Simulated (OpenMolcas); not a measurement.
**Multiconfigurational calculation, with input and output: Fe³⁺**

System: Fe³⁺, among 5 point charges of −1.62 e at 2.02 Å, trigonal bipyramid (D3h), axial distortion 1.01, whose field is part of the energies.
Method: state-averaged SS-CASPT2, IPEA shift 0.25, imaginary shift 0.1 hartree, closed shells 3s 3p correlated, active space 5 electrons in the shell 3d, basis ANO-RCC-VDZP, DKH2 scalar Hamiltonian, spin-orbit coupling by RASSI with atomic mean-field integrals (OpenMolcas).

Input file:
```
&GATEWAY
Coord
1

Fe 0.0 0.0 0.0
Basis=ANO-RCC-VDZP
Group=NoSym
NoMove
AngMom=0.0 0.0 0.0
AMFI
XField
5 Angstrom 0
2.020000 0.000000 0.000000 -1.620000
-1.010000 1.749371 0.000000 -1.620000
-1.010000 -1.749371 0.000000 -1.620000
0.000000 0.000000 2.040200 -1.620000
0.000000 0.000000 -2.040200 -1.620000
&SEWARD
&RASSCF
FileOrb=start.orb
Symmetry=1
Spin=6
nActEl=5 0 0
Inactive=9
Ras2=5
CIRoot=1 1 1
SDav=1
CIMx=300
Iter=120 100
PrWF=0.3
OrbListing=Nothing
MaxOrb=0
>>> COPY $Project.JobIph JOB001
&RASSCF
FileOrb=start.orb
Symmetry=1
Spin=4
nActEl=5 0 0
Inactive=9
Ras2=5
CIRoot=24 24 1
SDav=24
CIMx=300
Iter=120 100
PrWF=0.3
OrbListing=Nothing
MaxOrb=0
>>> COPY $Project.JobIph JOB002
&RASSCF
FileOrb=start.orb
Symmetry=1
Spin=2
nActEl=5 0 0
Inactive=9
Ras2=5
CIRoot=75 75 1
SDav=75
CIMx=300
Iter=120 100
PrWF=0.3
OrbListing=Nothing
MaxOrb=0
>>> COPY $Project.JobIph JOB003
&RASSI
NrOfJobIphs=3 1 24 75
1
1 2 3 4 5 6 7 8 9 10 11 12 13 14 15 16 17 18 19 20 21 22 23 24
1 2 3 4 5 6 7 8 9 10 11 12 13 14 15 16 17 18 19 20 21 22 23 24 25 26 27
28 29 30 31 32 33 34 35 36 37 38 39 40 41 42 43 44 45 46 47 48 49 50 51
52 53 54 55 56 57 58 59 60 61 62 63 64 65 66 67 68 69 70 71 72 73 74 75
IphNames
JOB001
JOB002
JOB003
EJob
SpinOrbit
DIPRint=1.0
SOCoupling=1000.0
Subsets=2
Property=9
'ANGMOM' 1 'ANGMOM' 2 'ANGMOM' 3 'MLTPL  1' 1 'MLTPL  1' 2 'MLTPL  1' 3
'AMFI' 1 'AMFI' 2 'AMFI' 3
SOProperty=3
'ANGMOM' 1 'ANGMOM' 2 'ANGMOM' 3
>>> COPY JOB001 $Project.JobIph
&CASPT2
Multistate=1 1
Frozen=5
IPEA=0.25
Imaginary=0.1
MaxIter=60
WThr=0.0 0.3 0.05
PrWF=0.5
NoMix
>>> COPY JOB002 $Project.JobIph
&CASPT2
Multistate=24 1 2 3 4 5 6 7 8 9 10 11 12 13 14 15 16 17 18 19 20 21 22
23 24
NoMult
Frozen=5
IPEA=0.25
Imaginary=0.1
MaxIter=60
WThr=0.0 0.3 0.05
PrWF=0.5
NoMix
>>> COPY JOB003 $Project.JobIph
&CASPT2
Multistate=75 1 2 3 4 5 6 7 8 9 10 11 12 13 14 15 16 17 18 19 20 21 22
23 24 25 26 27 28 29 30 31 32 33 34 35 36 37 38 39 40 41 42 43 44 45 46
47 48 49 50 51 52 53 54 55 56 57 58 59 60 61 62 63 64 65 66 67 68 69 70
71 72 73 74 75
NoMult
Frozen=5
IPEA=0.25
Imaginary=0.1
MaxIter=60
WThr=0.0 0.3 0.05
PrWF=0.5
NoMix
```

The file start.orb holds starting orbitals from an earlier step. A driver script formed the levels outside the program, from RASSI's spin-orbit matrix and the CASPT2 energies (for multi-state variants, the effective Hamiltonian), averaged over the components of each term or state. The log and the time are those of the CASPT2 step.

Run as:
```bash
OMP_NUM_THREADS=1 MOLCAS_MEM=1689 MOLCAS_PROJECT=a pymolcas a.inp > a.log  # once for each step of the input, in one work folder
```

The program's output (extracts):
```
--- CASPT2 ---
Orbital specifications:
      -----------------------

      Symmetry species                           1
                                                 a
      Frozen orbitals                            5
      Inactive orbitals                          4
      Active orbitals                            5
      Secondary orbitals                        20
      Deleted orbitals                           0
      Number of basis functions                 34
Type of calculation                        SS-CASPT2
      Fock operator                              state-specific
      IPEA shift                                 0.25
      Real shift                                 0.00
      Imaginary shift                            0.10
      The input orbitals will be transformed to quasi-canonical
Reference energy:       -1275.8206844043
      E2 (Non-variational):      -0.2630466646
      Shift correction:          -0.0000737267
      E2 (Variational):          -0.2631203912
      Total energy:           -1276.0838047956
      Residual norm:              0.0000000921
      Reference weight:           0.96142
      Contributions to the CASPT2 correlation energy
      Active & Virtual Only:         -0.0516582824
      One Inactive Excited:          -0.1356500883
      Two Inactive Excited:          -0.0757382939
::    CASPT2 Root  1     Total energy:  -1276.08380480
--- CASPT2 ---
Orbital specifications:
      -----------------------

      Symmetry species                           1
                                                 a
      Frozen orbitals                            5
      Inactive orbitals                          4
      Active orbitals                            5
      Secondary orbitals                        20
      Deleted orbitals                           0
      Number of basis functions                 34
Type of calculation                        SS-CASPT2
      Fock operator                              state-specific
      IPEA shift                                 0.25
      Real shift                                 0.00
      Imaginary shift                            0.10
      The input orbitals will be transformed to quasi-canonical
Reference energy:       -1275.6533387628
      E2 (Non-variational):      -0.2747217387
      Shift correction:          -0.0000886665
      E2 (Variational):          -0.2748104052
      Total energy:           -1275.9281491680
      Residual norm:              0.0000002446
      Reference weight:           0.95851
      Contributions to the CASPT2 correlation energy
      Active & Virtual Only:         -0.0558612121
      One Inactive Excited:          -0.1427472843
      Two Inactive Excited:          -0.0761132423
Reference energy:       -1275.6533387628
      E2 (Non-variational):      -0.2747215907
      Shift correction:          -0.0000886826
      E2 (Variational):          -0.2748102733
      Total energy:           -1275.9281490360
      Residual norm:              0.0000002445
      Reference weight:           0.95851
      Contributions to the CASPT2 correlation energy
      Active & Virtual Only:         -0.0558610729
      One Inactive Excited:          -0.1427472802
      Two Inactive Excited:          -0.0761132376
::    CASPT2 Root  1     Total energy:  -1275.92814917
::    CASPT2 Root  2     Total energy:  -1275.92814904
::    CASPT2 Root  3     Total energy:  -1275.92663856
::    CASPT2 Root  4     Total energy:  -1275.92667484
::    CASPT2 Root  5     Total energy:  -1275.92629372
::    CASPT2 Root  6     Total energy:  -1275.92627888
::    CASPT2 Root  7     Total energy:  -1275.92660998
::    CASPT2 Root  8     Total energy:  -1275.92668676
::    CASPT2 Root  9     Total energy:  -1275.92456417
::    CASPT2 Root 10     Total energy:  -1275.91220534
::    CASPT2 Root 11     Total energy:  -1275.90619447
::    CASPT2 Root 12     Total energy:  -1275.90619475
::    CASPT2 Root 13     Total energy:  -1275.89540364
::    CASPT2 Root 14     Total energy:  -1275.89545216
::    CASPT2 Root 15     Total energy:  -1275.89344591
::    CASPT2 Root 16     Total energy:  -1275.89257804
::    CASPT2 Root 17     Total energy:  -1275.89257870
::    CASPT2 Root 18     Total energy:  -1275.82670254
::    CASPT2 Root 19     Total energy:  -1275.82662410
::    CASPT2 Root 20     Total energy:  -1275.82661015
::    CASPT2 Root 21     Total energy:  -1275.82454660
::    CASPT2 Root 22     Total energy:  -1275.82454628
::    CASPT2 Root 23     Total energy:  -1275.82038491
::    CASPT2 Root 24     Total energy:  -1275.82027753
--- CASPT2 ---
Orbital specifications:
      -----------------------

      Symmetry species                           1
                                                 a
      Frozen orbitals                            5
      Inactive orbitals                          4
      Active orbitals                            5
      Secondary orbitals                        20
      Deleted orbitals                           0
      Number of basis functions                 34
Type of calculation                        SS-CASPT2
      Fock operator                              state-specific
      IPEA shift                                 0.25
      Real shift                                 0.00
      Imaginary shift                            0.10
      The input orbitals will be transformed to quasi-canonical
Reference energy:       -1275.5811913741
      E2 (Non-variational):      -0.2749369778
      Shift correction:          -0.0000887219
      E2 (Variational):          -0.2750256997
      Total energy:           -1275.8562170738
      Residual norm:              0.0000001197
      Reference weight:           0.95830
      Contributions to the CASPT2 correlation energy
      Active & Virtual Only:         -0.0534073628
      One Inactive Excited:          -0.1529711659
      Two Inactive Excited:          -0.0685584491
Reference energy:       -1275.5811913741
      E2 (Non-variational):      -0.2749370415
      Shift correction:          -0.0000887223
      E2 (Variational):          -0.2750257638
      Total energy:           -1275.8562171379
      Residual norm:              0.0000001197
      Reference weight:           0.95830
      Contributions to the CASPT2 correlation energy
      Active & Virtual Only:         -0.0534074193
      One Inactive Excited:          -0.1529711733
      Two Inactive Excited:          -0.0685584490
::    CASPT2 Root  1     Total energy:  -1275.85621707
::    CASPT2 Root  2     Total energy:  -1275.85621714
::    CASPT2 Root  3     Total energy:  -1275.85503516
::    CASPT2 Root  4     Total energy:  -1275.85511915
::    CASPT2 Root  5     Total energy:  -1275.85451612
::    CASPT2 Root  6     Total energy:  -1275.85449948
::    CASPT2 Root  7     Total energy:  -1275.85408117
::    CASPT2 Root  8     Total energy:  -1275.85407525
::    CASPT2 Root  9     Total energy:  -1275.85303091
::    CASPT2 Root 10     Total energy:  -1275.85523148
::    CASPT2 Root 11     Total energy:  -1275.85505739
::    CASPT2 Root 12     Total energy:  -1275.85303661
::    CASPT2 Root 13     Total energy:  -1275.85312794
::    CASPT2 Root 14     Total energy:  -1275.84305869
::    CASPT2 Root 15     Total energy:  -1275.84305868
::    CASPT2 Root 16     Total energy:  -1275.84091088
::    CASPT2 Root 17     Total energy:  -1275.84086545
::    CASPT2 Root 18     Total energy:  -1275.83988025
::    CASPT2 Root 19     Total energy:  -1275.83463049
::    CASPT2 Root 20     Total energy:  -1275.83208261
::    CASPT2 Root 21     Total energy:  -1275.83207081
::    CASPT2 Root 22     Total energy:  -1275.83137372
::    CASPT2 Root 23     Total energy:  -1275.83126380
::    CASPT2 Root 24     Total energy:  -1275.82664751
::    CASPT2 Root 25     Total energy:  -1275.82664737
::    CASPT2 Root 26     Total energy:  -1275.81336177
::    CASPT2 Root 27     Total energy:  -1275.81335918
::    CASPT2 Root 28     Total energy:  -1275.81053024
::    CASPT2 Root 29     Total energy:  -1275.81054027
::    CASPT2 Root 30     Total energy:  -1275.81049402
```

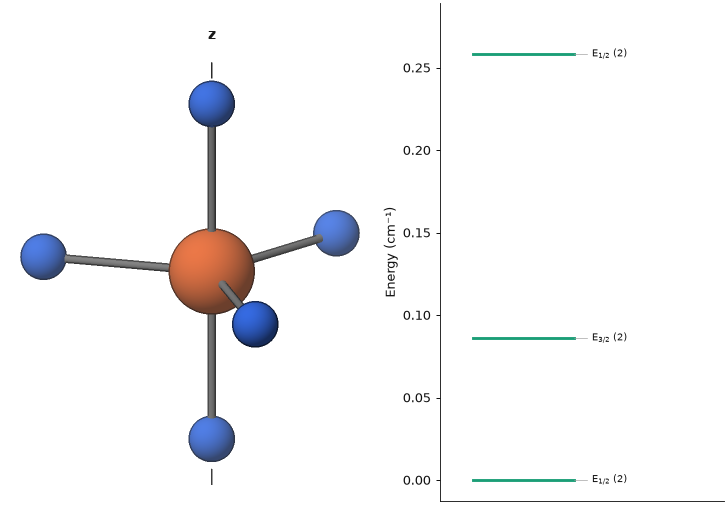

*Fe³⁺ (3d⁵) among 5 point charges of −1.62 e at 2.02 Å, arranged as: trigonal bipyramid (D3h), axial distortion 1.01, with its levels. Labels give the representation in O, Td, D4 or D3 as the site allows (double group for half-integer spin) where it could be assigned and, in brackets, the degeneracy; spin-free states, where drawn, share the zero of the spin-orbit levels.*

The ground level is E₁/₂, a Kramers doublet, 100 % from states of spin multiplicity 6. Its principal g values are 2.00, 6.01 and 6.01, easy-plane. The next level lies at 0.086 cm⁻¹ (E₃/₂).

Results in brief:

- outcome: converged
- energy of the lowest spin-free term: −1276.08380 hartree
- energy of the lowest spin-orbit level: −1276.08395 hartree
- CASPT2 correlation energy: −0.2631 hartree
- largest spread among components of a term: 38.2 cm⁻¹
- lowest reference weight: 0.950
- hardware: 1 thread of Arm Neoverse V1, 24 GiB of memory available, shared host
- wall time: 9 s

Remarks:

Caveats: point charges lack covalency, field too small at true ligand charges; small active space favours high spin, ground spin may be wrong.
